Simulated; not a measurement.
System: Cl on a slab of content MnGa₄.

The given structure:
```xyz
10
Lattice="4.8465 0.0000 0.0000 -1.6155 4.5693 0.0000 0.0000 0.0000 22.9358" Properties=species:S:1:pos:R:3 pbc="T T T"
Ga    0.8077    1.1423    8.5000
Ga    2.4233    3.4270    8.5000
Mn    1.6155    2.2847   10.4787
Ga    2.4232    0.0000   10.4787
Ga   -0.8077    2.2847   10.4787
Ga    2.4184    3.4201   12.5076
Ga    0.8126    1.1492   12.5076
Mn    0.0000    0.0000   14.4294
Ga   -0.8077    2.2847   14.6289
Ga    2.4232    0.0000   14.6289
```

Method: adsorption at several starting sites on a slab cut from the named crystal, one adsorbate a surface cell, the lower planes held, the adsorption energy counts from the clean slab and the free, spin-polarised adsorbate, negative where bound, plane waves with PAW datasets, Γ-centred k mesh. Level: PBE, collinear spin.

```csv
setting,value
crystal formula,MnGa4
crystal space group number,229
Miller index h,1
Miller index k,1
Miller index l,0
top plane,MnGa2
bottom plane,Ga
planes,4
surface cell,"(1, 1)"
slab thickness as cut,5.94 Å
vacuum,17 Å
surface area,22.14 Å²
wave cutoff,420 eV
k mesh,6×6×1
occupations,Gaussian
smearing width,0.1 eV
boundary,dipole corrected
adsorbate,Cl
```

Sites are named by a rule of distances and placed in fractions of the cell vectors a and b; the slab's top layers relax too; key: 1 = top site at (0.50, 0.00); 2 = hollow site at (0.17, 0.83).

Describe the result: the adsorption energy of each starting site.

The adsorbate slid sideways from no. 2 (by 1.3 Å). Among these starts the lowest is no. 2, at −3.351 eV; no. 1 is 0.684 eV higher. The height over highest slab atom, in Å, is 2.17 for no. 1 and 2.23 for no. 2. The lateral move, in Å, is 0.0 for no. 1 and 1.3 for no. 2. The dipole change, in e Å, is −0.167 for no. 1 and −0.152 for no. 2.

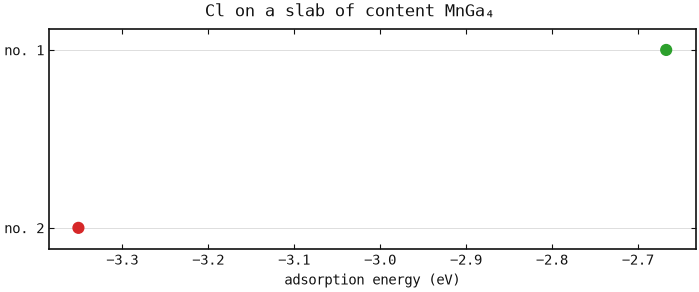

Limits of the calculation: another magnetic order may lie lower; starting moments lost; xc potential rough in thin density.

Run times: 3 timed runs behind this (PBE relaxation; inputs of 10 to 11 atoms) took 8.2 to 24 min of wall time each, on 2 threads of Intel Xeon at 2.5 GHz (Skylake/Cascade Lake). Launch command: `dft run input.yaml --threads 2 --pin off --max-ram 5120MiB --backend cpu --events-out ev --progress --plain --runs-dir out`. The hosts were shared with other jobs. The program was a development build.
